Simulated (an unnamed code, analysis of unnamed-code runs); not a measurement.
# F_i (4-fold void) (0) in a 64-atom cell of KPF6 (R-3)

Aim: the structure, spin and electronic states of F_i (4-fold void) in KPF6 (R-3) with charge 0. The model is a cell of 64 host atoms with 1 F put in.

Method: plane-wave PAW DFT, PBEsol; relaxation and single points of a defect supercell, in the unnamed code.

### Step 1. Starting point

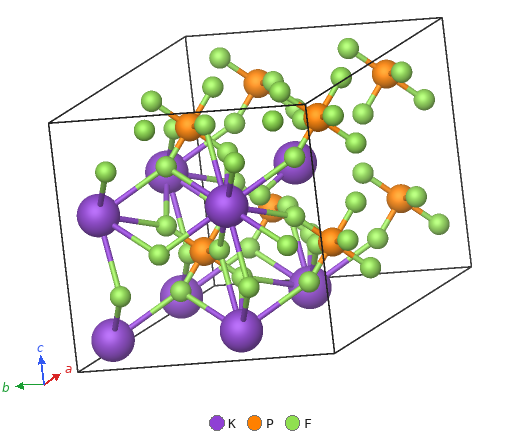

The starting structure, seen from a free direction (potassium purple, phosphorus orange, fluorine green). Bonds to atoms that aren't drawn are left out.

The cell holds 65 atoms: 8 K, 8 P and 49 F. Cell: a = 9.659 Å, b = 9.659 Å, c = 9.659 Å, α = 98.2°, β = 98.2°, γ = 98.2°. It derives from KPF6 (space group R-3). Nearest the centre at fractional (0.067, 0.297, 0.188): F65 at 0.00 Å, F40 at 1.88 Å, F3 at 1.89 Å, K1 at 1.92 Å, F5 at 1.97 Å, F38 at 2.39 Å, F12 at 2.68 Å, P18 at 2.94 Å.

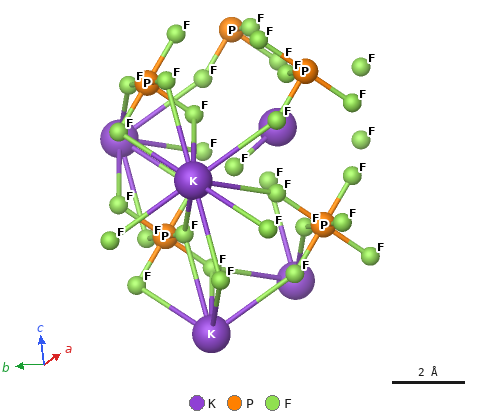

The atoms within 5 Å of the centre. Bonds to atoms that aren't drawn are left out.

Screening for the image-charge correction: ε∞ = (1.89, 1.89, 1.92), ε0 = (7.50, 7.50, 5.15), from a response run on this crystal (DFPT, PBEsol) at that run's own cell.

The cell's shortest repeat is 9.7 Å.

The run is spin-polarised, with the moment locked to 1 μB.

### Step 2. Relaxation, PBEsol

Each atom starts 0.05 Å or so off its site in a random direction. Forces are taken at the zone centre alone. The electron count is odd, so at least one spin is unpaired; this run locks the moment at 1 μB.

The input, q0_M1.relax_smeared/input.yaml:

```yaml
crystal:
  lattice:
    - [7.29980808, 4.21454616, 4.71586217]
    - [-7.29980808, 4.21454616, 4.71586217]
    - [0.0, -8.42909232, 4.71586217]
  atoms:
    - { symbol: K, position: [0.25, 0.25, 0.25] }
    - { symbol: P, position: [0.0, 0.0, 0.0] }
    - { symbol: F, position: [0.12443207, 0.46241874, 0.11366522] }
    - { symbol: F, position: [0.11366522, 0.12443207, 0.46241874] }
    - { symbol: F, position: [0.03758126, 0.38633478, 0.37556793] }
    - { symbol: F, position: [0.38633478, 0.37556793, 0.03758126] }
    - { symbol: F, position: [0.37556793, 0.03758126, 0.38633478] }
    - { symbol: F, position: [0.46241874, 0.11366522, 0.12443207] }
    - { symbol: K, position: [0.25, 0.25, 0.75] }
    - { symbol: P, position: [0.0, 0.0, 0.5] }
    - { symbol: F, position: [0.12443207, 0.46241874, 0.61366522] }
    - { symbol: F, position: [0.11366522, 0.12443207, 0.96241874] }
    - { symbol: F, position: [0.03758126, 0.38633478, 0.87556793] }
    - { symbol: F, position: [0.38633478, 0.37556793, 0.53758126] }
    - { symbol: F, position: [0.37556793, 0.03758126, 0.88633478] }
    - { symbol: F, position: [0.46241874, 0.11366522, 0.62443207] }
    - { symbol: K, position: [0.25, 0.75, 0.25] }
    - { symbol: P, position: [0.0, 0.5, 0.0] }
    - { symbol: F, position: [0.12443207, 0.96241874, 0.11366522] }
    - { symbol: F, position: [0.11366522, 0.62443207, 0.46241874] }
    - { symbol: F, position: [0.03758126, 0.88633478, 0.37556793] }
    - { symbol: F, position: [0.38633478, 0.87556793, 0.03758126] }
    - { symbol: F, position: [0.37556793, 0.53758126, 0.38633478] }
    - { symbol: F, position: [0.46241874, 0.61366522, 0.12443207] }
    - { symbol: K, position: [0.25, 0.75, 0.75] }
    - { symbol: P, position: [0.0, 0.5, 0.5] }
    - { symbol: F, position: [0.12443207, 0.96241874, 0.61366522] }
    - { symbol: F, position: [0.11366522, 0.62443207, 0.96241874] }
    - { symbol: F, position: [0.03758126, 0.88633478, 0.87556793] }
    - { symbol: F, position: [0.38633478, 0.87556793, 0.53758126] }
    - { symbol: F, position: [0.37556793, 0.53758126, 0.88633478] }
    - { symbol: F, position: [0.46241874, 0.61366522, 0.62443207] }
    - { symbol: K, position: [0.75, 0.25, 0.25] }
    - { symbol: P, position: [0.5, 0.0, 0.0] }
    - { symbol: F, position: [0.62443207, 0.46241874, 0.11366522] }
    - { symbol: F, position: [0.61366522, 0.12443207, 0.46241874] }
    - { symbol: F, position: [0.53758126, 0.38633478, 0.37556793] }
    - { symbol: F, position: [0.88633478, 0.37556793, 0.03758126] }
    - { symbol: F, position: [0.87556793, 0.03758126, 0.38633478] }
    - { symbol: F, position: [0.96241874, 0.11366522, 0.12443207] }
    - { symbol: K, position: [0.75, 0.25, 0.75] }
    - { symbol: P, position: [0.5, 0.0, 0.5] }
    - { symbol: F, position: [0.62443207, 0.46241874, 0.61366522] }
    - { symbol: F, position: [0.61366522, 0.12443207, 0.96241874] }
    - { symbol: F, position: [0.53758126, 0.38633478, 0.87556793] }
    - { symbol: F, position: [0.88633478, 0.37556793, 0.53758126] }
    - { symbol: F, position: [0.87556793, 0.03758126, 0.88633478] }
    - { symbol: F, position: [0.96241874, 0.11366522, 0.62443207] }
    - { symbol: K, position: [0.75, 0.75, 0.25] }
    - { symbol: P, position: [0.5, 0.5, 0.0] }
    - { symbol: F, position: [0.62443207, 0.96241874, 0.11366522] }
    - { symbol: F, position: [0.61366522, 0.62443207, 0.46241874] }
    - { symbol: F, position: [0.53758126, 0.88633478, 0.37556793] }
    - { symbol: F, position: [0.88633478, 0.87556793, 0.03758126] }
    - { symbol: F, position: [0.87556793, 0.53758126, 0.38633478] }
    - { symbol: F, position: [0.96241874, 0.61366522, 0.12443207] }
    - { symbol: K, position: [0.75, 0.75, 0.75] }
    - { symbol: P, position: [0.5, 0.5, 0.5] }
    - { symbol: F, position: [0.62443207, 0.96241874, 0.61366522] }
    - { symbol: F, position: [0.61366522, 0.62443207, 0.96241874] }
    - { symbol: F, position: [0.53758126, 0.88633478, 0.87556793] }
    - { symbol: F, position: [0.88633478, 0.87556793, 0.53758126] }
    - { symbol: F, position: [0.87556793, 0.53758126, 0.88633478] }
    - { symbol: F, position: [0.96241874, 0.61366522, 0.62443207] }
    - { symbol: F, position: [0.06674, 0.29668, 0.188076] }
  host:
    repeats: [2, 2, 2]
    atoms:
      - { symbol: K, position: [0.5, 0.5, 0.5] }
      - { symbol: P, position: [0.0, 0.0, 0.0] }
      # ... 6 more atoms of the perfect host
basis:
  ecutwfc: 420
  xc_grid: 2
hamiltonian:
  xc: pbesol
  pseudopotentials: { kind: paw, paw: { folder: soft_1 }, xc_functional: pbe }
kpoints:
  mp_grid: { grid: [1, 1, 1] }
magnetization:
  spin_polarized: true
  initial_magnetization: 1
  spin_locking: { lock_magnetization: hard }
scf:
  occupations: { method: fermi_dirac, width: 0.01 }
  max_iter: 60
output:
  forces: true
  charged_corrections:
    epsilon: [1.89, 1.89, 1.92]
    static_epsilon: [7.5, 7.5, 5.15]
    defect_position: [0.06674, 0.29668, 0.188076]
relax:
  f_tol: 0.01
  max_steps: 80
  random_displacement: { amplitude: 0.05, seed: 1474 }
checkpoint:
  write: "../q0_M1.relax_smeared.run"
  compress: false
  write_wavefunctions: true
  write_every: 100000
```

On the command line:

```bash
> dft run input.yaml --threads 4 --pin off --max-ram 11304MiB --backend cpu --events-out ev --progress --plain --runs-dir out
```

Numbers of over 12 decimals in the logs are rounded to 6 here.

The log of the run:

```text
[... repeated set-up lines and file paths are left out, and long positions are rounded to six places ...]
Engine: dft, aarch64-unknown-linux-gnu
Pseudopotentials: kind: paw
Pseudopotential: K, paw, valence charge 9, recommended cutoff 420 eV (normal), soft_1/K.paw
Pseudopotential: P, paw, valence charge 5, recommended cutoff 420 eV (normal), soft_1/P.paw
Pseudopotential: F, paw, valence charge 7, recommended cutoff 420 eV (normal), soft_1/F.paw
Functional definition: PBEsol
  exchange = pbesol_x
  correlation = pbesol_c
Crystal: 65 atoms, lattice volume = 870.512 Å³
Basis set: ecut = 420 eV, 16965 PW (Γ), exchange–correlation on 144×144×144 points (8 copies of the dense FFT grid, shifted against one another)
Bands: 293, of which v1, the nominal top of the filled ones, is band 228 counted from 1 (227 counted from 0)
Symmetry: 1 space group operations
k-points: 1
Non-local potential: K, projectors of the file, l = 0: 3, l = 1: 2, l = 2: 2
Non-local potential: P, projectors of the file, l = 0: 2, l = 1: 2, l = 2: 1
Non-local potential: F, projectors of the file, l = 0: 2, l = 1: 2, l = 2: 1
PAW form: soft (Blöchl's): semilocal exchange-correlation on the pseudo side does not see the compensation charge
PAW frozen core: K, regenerated for the run's functional, and the local potential with it (the file was generated under x = pbe(κ = 0.804, μ = 0.219515), c = pbe(β = 0.066725))
PAW frozen core: P, regenerated for the run's functional, and the local potential with it (the file was generated under x = pbe(κ = 0.804, μ = 0.219515), c = pbe(β = 0.066725))
PAW frozen core: F, regenerated for the run's functional, and the local potential with it (the file was generated under x = pbe(κ = 0.804, μ = 0.219515), c = pbe(β = 0.066725))
PAW one-centre angular grid: K, 110 points (default); XC on 64 Gauss nodes
PAW one-centre angular grid: P, 110 points (default); XC on 64 Gauss nodes
PAW one-centre angular grid: F, 110 points (default); XC on 64 Gauss nodes
Initial density: superposition of atomic densities (chi_scale 0.1, normalization cell, long waves kept (reshape's long-wave potential 0.14 eV rms))
Starting moments: Σ|m| = 1 μB on 65 of 65 sites
Initial wavefunctions: pseudopotential atomic-orbital guess
Functional: x = pbesol(κ = 0.804, μ = 0.123457), c = pbesol(β = 0.046)
SCF iter   1: F=—  HF=-57339.978347 eV  |F-HF|=—  |Δ(HF+E_count)|=         —  Δρ=3.97e-2 (↑3.60e-2 ↓3.97e-2)  dr2=6.47e1  dr2_m=9.09e-1  M=1.000 μB ∫|m|=1.075 μB  β_m=0.30  ethr=3.10e-3  ⟨swp⟩=8.5  Hψ=3145  notcnv=0  defer=34
preconditioner: auto → Resta (q_TF=auto, 2.449 Å⁻¹)  ε∞=3.5  [insulator: Δε(μ)=1.219 eV  Ē_g=16.565 eV  σ=0.010 eV  W_gap=1.00  n_scr=212 (ndim 8)  ℏωp=26.4 eV  f_vac=0.078  D(μ)=0.00/eV (n_scr^D=0)  ε∞_Penn≈3.5]
spin=Collinear: Resta preconditioning applied to the charge; magnetization (m = ρ↑ − ρ↓) channel mixes plain (no charge-response kernel on spin).
SCF iter   2: F=—  HF=-57325.657404 eV  |F-HF|=—  |Δ(HF+E_count)|=    1.43e1  Δρ=2.75e-2 (↑2.54e-2 ↓2.75e-2)  dr2=3.23e1  dr2_m=5.68e-1  M=1.000 μB ∫|m|=1.065 μB  β_m=0.64  ethr=3.10e-3  ⟨swp⟩=3.0  Hψ=1145  notcnv=0  defer=122
SCF iter   3: F=—  HF=-57311.074083 eV  |F-HF|=—  |Δ(HF+E_count)|=    1.46e1  Δρ=7.39e-3 (↑6.11e-3 ↓7.39e-3)  dr2=1.84e0  dr2_m=2.73e-2  M=1.000 μB ∫|m|=1.091 μB  β_m=0.74  ethr=3.10e-3  ⟨swp⟩=4.5  Hψ=1413  notcnv=0  defer=114
SCF iter   4: F=—  HF=-57310.565137 eV  |F-HF|=—  |Δ(HF+E_count)|=   5.09e-1  Δρ=6.17e-3 (↑4.29e-3 ↓6.17e-3)  dr2=6.49e-1  dr2_m=2.23e-2  M=1.000 μB ∫|m|=1.085 μB  β_m=0.70  ethr=4.03e-4  ⟨swp⟩=4.0  Hψ=1156  notcnv=0  defer=114
SCF iter   5: F=—  HF=-57310.424307 eV  |F-HF|=—  |Δ(HF+E_count)|=   1.41e-1  Δρ=2.33e-3 (↑1.53e-3 ↓2.33e-3)  dr2=7.78e-2  dr2_m=3.19e-3  M=1.000 μB ∫|m|=1.085 μB  β_m=0.66  ethr=1.43e-4  ⟨swp⟩=4.0  Hψ=1043  notcnv=0  defer=114
SCF iter   6: F=—  HF=-57310.421937 eV  |F-HF|=—  |Δ(HF+E_count)|=   2.37e-3  Δρ=8.71e-4 (↑6.26e-4 ↓8.71e-4)  dr2=1.25e-2  dr2_m=5.22e-4  M=1.000 μB ∫|m|=1.084 μB  β_m=0.70  ethr=1.71e-5  ⟨swp⟩=4.0  Hψ=1176  notcnv=0  defer=114
SCF iter   7: F=—  HF=-57310.426771 eV  |F-HF|=—  |Δ(HF+E_count)|=   4.83e-3  Δρ=2.41e-4 (↑2.36e-4 ↓2.41e-4)  dr2=1.64e-3  dr2_m=1.06e-5  M=1.000 μB ∫|m|=1.083 μB  β_m=0.73  ethr=2.74e-6  ⟨swp⟩=3.0  Hψ=1086  notcnv=0  defer=114
SCF iter   8: F=—  HF=-57310.429774 eV  |F-HF|=—  |Δ(HF+E_count)|=   3.00e-3  Δρ=1.89e-4 (↑1.05e-4 ↓1.89e-4)  dr2=4.74e-4  dr2_m=3.09e-5  M=1.000 μB ∫|m|=1.083 μB  β_m=0.64  ethr=3.60e-7  ⟨swp⟩=3.0  Hψ=1055  notcnv=0  defer=114
SCF iter   9: F=—  HF=-57310.429861 eV  |F-HF|=—  |Δ(HF+E_count)|=   8.68e-5  Δρ=3.69e-5 (↑3.30e-5 ↓3.69e-5)  dr2=3.25e-5  dr2_m=1.55e-6  M=1.000 μB ∫|m|=1.083 μB  β_m=0.79  ethr=1.04e-7  ⟨swp⟩=2.5  Hψ=882  notcnv=0  defer=114
SCF iter  10: F=—  HF=-57310.429899 eV  |F-HF|=—  |Δ(HF+E_count)|=   3.84e-5  Δρ=2.60e-5 (↑1.92e-5 ↓2.60e-5)  dr2=1.07e-5  dr2_m=3.48e-7  M=1.000 μB ∫|m|=1.082 μB  β_m=0.69  ethr=7.15e-9  ⟨swp⟩=3.0  Hψ=1054  notcnv=0  defer=114
SCF iter  11: F=-57310.429900 eV  HF=-57310.429900 eV  |F-HF|=3.49e-7  |Δ(HF+E_count)|=   6.67e-7  Δρ=5.32e-6 (↑3.87e-6 ↓5.32e-6)  dr2=6.39e-7  dr2_m=2.29e-8  M=1.000 μB ∫|m|=1.082 μB  ethr=5.49e-10  ⟨swp⟩=3.0  Hψ=2107  notcnv=0
SCF 1 converged in 11 iterations: F = -57310.429900 eV  dr2 = 6.39e-7
  greatest PAW one-centre occupation: 0.987 electrons in one spin orbital (limit 2), on the K atom at site 0 (counted from 0), in its partial waves of l = 0
relax step   1: F+E_penalty+E_count = -57310.42990048 eV  Δ(F+E_penalty+E_count) = +0.000e0 eV  max|allowed force component| = 5.382e0 eV/Å  Δτ_max = 0.0000 Å  (11 SCF iters, dr2 threshold 2.50e-6 eV, accepted)
[... the SCF cycles and remarks between the steps are left out from here to the last step ...]
relax step   2: F+E_penalty+E_count = -57312.47116015 eV  Δ(F+E_penalty+E_count) = -2.041e0 eV  max|allowed force component| = 2.520e0 eV/Å  Δτ_max = 0.1954 Å  (7 SCF iters, dr2 threshold 1.00e-4 eV, accepted)
relax step   3: F+E_penalty+E_count = -57313.65720826 eV  Δ(F+E_penalty+E_count) = -1.186e0 eV  max|allowed force component| = 8.077e-1 eV/Å  Δτ_max = 0.1927 Å  (8 SCF iters, dr2 threshold 1.00e-4 eV, accepted)
relax step   4: F+E_penalty+E_count = -57313.83455787 eV  Δ(F+E_penalty+E_count) = -1.773e-1 eV  max|allowed force component| = 4.856e-1 eV/Å  Δτ_max = 0.1860 Å  (7 SCF iters, dr2 threshold 6.71e-5 eV, accepted)
relax step   5: F+E_penalty+E_count = -57313.90203654 eV  Δ(F+E_penalty+E_count) = -6.748e-2 eV  max|allowed force component| = 1.914e-1 eV/Å  Δτ_max = 0.2000 Å  (8 SCF iters, dr2 threshold 2.42e-5 eV, accepted)
[...]
relax step  42: F+E_penalty+E_count = -57314.10591308 eV  Δ(F+E_penalty+E_count) = -4.479e-3 eV  max|allowed force component| = 4.383e-2 eV/Å  Δτ_max = 0.0428 Å  (7 SCF iters, dr2 threshold 5.21e-6 eV, accepted)
relax step  43: F+E_penalty+E_count = -57314.10738609 eV  Δ(F+E_penalty+E_count) = -1.473e-3 eV  max|allowed force component| = 3.043e-2 eV/Å  Δτ_max = 0.0363 Å  (8 SCF iters, dr2 threshold 2.60e-7 eV, accepted)
relax step  44: F+E_penalty+E_count = -57314.10841927 eV  Δ(F+E_penalty+E_count) = -1.033e-3 eV  max|allowed force component| = 4.595e-2 eV/Å  Δτ_max = 0.0457 Å  (8 SCF iters, dr2 threshold 1.25e-7 eV, accepted)
relax step  45: F+E_penalty+E_count = -57314.10916734 eV  Δ(F+E_penalty+E_count) = -7.481e-4 eV  max|allowed force component| = 5.191e-2 eV/Å  Δτ_max = 0.0448 Å  (7 SCF iters, dr2 threshold 1.02e-6 eV, accepted)
relax step  46: F+E_penalty+E_count = -57314.10954944 eV  Δ(F+E_penalty+E_count) = -3.821e-4 eV  max|allowed force component| = 3.502e-2 eV/Å  Δτ_max = 0.0244 Å  (6 SCF iters, dr2 threshold 2.70e-6 eV, accepted)
relax step  47: F+E_penalty+E_count = -57314.10986117 eV  Δ(F+E_penalty+E_count) = -3.117e-4 eV  max|allowed force component| = 2.780e-2 eV/Å  Δτ_max = 0.0180 Å  (7 SCF iters, dr2 threshold 5.58e-7 eV, accepted)
relax step  48: F+E_penalty+E_count = -57314.11006146 eV  Δ(F+E_penalty+E_count) = -2.003e-4 eV  max|allowed force component| = 4.048e-2 eV/Å  Δτ_max = 0.0222 Å  (7 SCF iters, dr2 threshold 3.52e-7 eV, accepted)
relax step  49: F+E_penalty+E_count = -57314.11022433 eV  Δ(F+E_penalty+E_count) = -1.629e-4 eV  max|allowed force component| = 3.140e-2 eV/Å  Δτ_max = 0.0141 Å  (6 SCF iters, dr2 threshold 1.03e-6 eV, accepted)
relax step  50: F+E_penalty+E_count = -57314.11035047 eV  Δ(F+E_penalty+E_count) = -1.261e-4 eV  max|allowed force component| = 2.268e-2 eV/Å  Δτ_max = 0.0135 Å  (6 SCF iters, dr2 threshold 5.93e-7 eV, accepted)
relax step  51: F+E_penalty+E_count = -57314.11043002 eV  Δ(F+E_penalty+E_count) = -7.955e-5 eV  max|allowed force component| = 1.311e-2 eV/Å  Δτ_max = 0.0163 Å  (7 SCF iters, dr2 threshold 2.68e-7 eV, accepted)
SCF iter   1: F=—  HF=-57314.108326 eV  |F-HF|=—  |Δ(HF+E_count)|=         —  Δρ=6.04e-4 (↑5.33e-4 ↓6.04e-4)  dr2=1.45e-3  dr2_m=1.96e-4  M=1.000 μB ∫|m|=1.087 μB  β_m=0.30  ethr=3.85e-6  ⟨swp⟩=6.0  Hψ=1714  notcnv=0  defer=114
SCF iter   2: F=—  HF=-57314.108416 eV  |F-HF|=—  |Δ(HF+E_count)|=   9.08e-5  Δρ=4.19e-4 (↑3.71e-4 ↓4.19e-4)  dr2=6.80e-4  dr2_m=1.03e-4  M=1.000 μB ∫|m|=1.087 μB  β_m=0.63  ethr=3.18e-7  ⟨swp⟩=2.0  Hψ=700  notcnv=0  defer=114
SCF iter   3: F=—  HF=-57314.108557 eV  |F-HF|=—  |Δ(HF+E_count)|=   1.40e-4  Δρ=4.35e-5 (↑3.45e-5 ↓4.35e-5)  dr2=1.99e-5  dr2_m=1.80e-6  M=1.000 μB ∫|m|=1.087 μB  β_m=0.61  ethr=1.49e-7  ⟨swp⟩=2.0  Hψ=748  notcnv=0  defer=114
SCF iter   4: F=—  HF=-57314.110468 eV  |F-HF|=—  |Δ(HF+E_count)|=   1.91e-3  Δρ=1.78e-5 (↑1.17e-5 ↓1.78e-5)  dr2=3.65e-6  dr2_m=3.44e-7  M=1.000 μB ∫|m|=1.087 μB  β_m=0.57  ethr=4.37e-9  ⟨swp⟩=3.0  Hψ=1042  notcnv=0  defer=114
SCF iter   5: F=—  HF=-57314.110468 eV  |F-HF|=—  |Δ(HF+E_count)|=   8.93e-8  Δρ=5.62e-6 (↑4.85e-6 ↓5.62e-6)  dr2=3.41e-7  dr2_m=4.73e-8  M=1.000 μB ∫|m|=1.087 μB  β_m=0.67  ethr=8.02e-10  ⟨swp⟩=2.5  Hψ=920  notcnv=0  defer=114
SCF iter   6: F=—  HF=-57314.110468 eV  |F-HF|=—  |Δ(HF+E_count)|=   2.12e-7  Δρ=2.88e-6 (↑2.10e-6 ↓2.88e-6)  dr2=1.12e-7  dr2_m=8.18e-9  M=1.000 μB ∫|m|=1.087 μB  β_m=0.64  ethr=2.20e-11  ⟨swp⟩=4.5  Hψ=1672  notcnv=0
SCF iter   7: F=-57314.110468 eV  HF=-57314.110468 eV  |F-HF|=2.95e-9  |Δ(HF+E_count)|=   2.10e-8  Δρ=6.37e-7 (↑4.47e-7 ↓6.37e-7)  dr2=7.53e-9  dr2_m=4.18e-10  M=1.000 μB ∫|m|=1.087 μB  ethr=2.20e-11  ⟨swp⟩=4.0  Hψ=1549  notcnv=0
SCF 52 converged in 7 iterations: F = -57314.110468 eV  dr2 = 7.53e-9
relax step  52: F+E_penalty+E_count = -57314.11046848 eV  Δ(F+E_penalty+E_count) = -3.846e-5 eV  max|allowed force component| = 7.230e-3 eV/Å  Δτ_max = 0.0108 Å  (7 SCF iters, accepted)
NSCF: frozen V_eff on 1 k-points
the band table was solved once a step of the walk had ended and its energy, with any forces and stress, was formed, with the checks that follow a solve (2396 applications of the Hamiltonian). They found nothing against the state; [...]
SCF converged after 7 iterations
Stability checked in part: among states of this total moment the steps that led to this state did not find it unstable. No probe was made; neither looks for a lower state of another moment (fixed_total_moment; see scf.lower_state_search)
Magnetization: 1.0000 μB (228.0000 up, 227.0000 down)
Absolute magnetization: 1.0886 μB (∫|ρ↑−ρ↓|, with the PAW one-centre terms)
Spin contamination: 0.0017 ħ² per cell (⟨S²⟩ above its minimum at these occupations)
Per-site moments (μB) at R_I (Å): [(-0.000640358, 1.053821), (-8.508202212668878e-5, 0.664426), (0.000139882, 0.668487), [... 62 left out ...]
Free energy (F): -57314.110468 eV
Harris-Foulkes:  -57314.110468 eV  (|F-HF|=2.95e-9)
Internal energy: -57314.110468 eV  (E = F + TS)
E sigma→0 (E₀):  -57314.110468 eV
Fermi energy:    1.438961 (↑ 4.223332, ↓ 1.438961) eV
--- Per-component energies (eV) ---
  E_band       = -3493.725492
  E_kinetic    = 12379.451099
  E_local      = -38611.014830  (includes V_loc(G=0)·N_el)
  E_nonlocal   = 4610.447114
  E_hartree    = 14307.012763
  E_xc         = -5386.365249
  E_vxc        = -6628.127884  (∫ρ·V_xc dr)
  E_paw        = -20145.393237  (= ΣΔE_a)
  E_vpaw       = -3858.540370  (= ΣTr[D̂ρ^β])
  E_aug_tail   = 0.034399  (compensation charges beyond the density's cutoff)
  E_ewald      = -24471.594068
  E_core_change = 3.311542  (= ΣΔE_core)
  E_smearing   = -0.000000  (= −TS)
  E_closure    = -0.000000  (closes the sum)
  Σ components = -57314.110468   (vs F -57314.110468, Δ=0.00e0)
--- Forces (eV/Å), atoms counted from 1 ---
  atom   1  K      0.00054238    -0.00097822    -0.00035729
  atom   2  P     -0.00621794    -0.00605916    -0.00278014
  atom   3  F     -0.00074349    -0.00074743     0.00246675
  [... 1 atom left out ...]
  atom   5  F     -0.00047637     0.00070805     0.00080614
  [... 6 atoms left out ...]
  atom  12  F      0.00417895     0.00003696     0.00142518
  [... 5 atoms left out ...]
  atom  18  P      0.00298744     0.00044288    -0.00475418
  [... 14 atoms left out ...]
  atom  33  K      0.00072968     0.00022308     0.00018695
  [... 4 atoms left out ...]
  atom  38  F     -0.00070474     0.00159871     0.00235527
  [... 1 atom left out ...]
  atom  40  F      0.00128737     0.00409981     0.00087231
  [... 24 atoms left out ...]
  atom  65  F      0.00011824    -0.00167483     0.00086596
  max |Σ_I F_I| component: 5.35e-5 eV/Å
--- Band table (eV) ---
  k-point 0 ↑: bands = ["-25.0019", "-24.9968", "-24.9888", "-24.9841", [... 285 left out ...] "13.4904", "13.5185", "13.5355", "13.5820"]
  k-point 0 ↓: bands = ["-25.0019", "-24.9968", "-24.9888", "-24.9841", [... 285 left out ...] "13.4914", "13.5200", "13.5373", "13.5838"]
--- Relaxed structure (52 steps of the walk, 49 accepted, 0 SCFs on fresh bases) ---
  F+E_penalty+E_count = -57314.11046848 eV   max|allowed force component| = 7.230e-3 eV/Å
  atoms:
    - { symbol: K, position: [0.263781, 0.245200, 0.243543] }
    - { symbol: P, position: [-0.014542, -0.011369, -0.011364] }
    - { symbol: F, position: [0.122989, 0.467096, 0.110546] }
    [... 1 atom left out ...]
    - { symbol: F, position: [0.101177, 0.420164, 0.404692] }
    [... 6 atoms left out ...]
    - { symbol: F, position: [0.087669, 0.130993, 0.972448] }
    [... 5 atoms left out ...]
    - { symbol: P, position: [2.608843586934806e-5, 0.502760, -0.005161] }
    [... 14 atoms left out ...]
    - { symbol: K, position: [0.738292, 0.257224, 0.254866] }
    [... 4 atoms left out ...]
    - { symbol: F, position: [0.884387, 0.379298, 0.029866] }
    [... 1 atom left out ...]
    - { symbol: F, position: [0.900770, 0.081339, 0.094171] }
    [... 24 atoms left out ...]
    - { symbol: F, position: [0.000966, 0.250733, 0.249175] }
```

Elapsed: 14 min, on 4 threads of Arm Neoverse V2, shared host; peak memory 1.7 GiB; 33 min of CPU time.

(Continued in part 2 of 2.)

[Logs are printed without paths, hosts, clocks, repeated set-up lines and the standing remarks that a program may print on its own settings, such as how far it seeks lower states.]

[Hosts, paths, dates, database ids (printed as entryN), source tags and the programs' standing remarks are cut or masked in the printed files.]

[A defect's name tells the site on which it was built; relaxed atoms can leave that site.]

[For some hosts the program warned that the k-mesh of the response run may be too coarse for force constants and the static dielectric constant; such warnings are not shown here.]
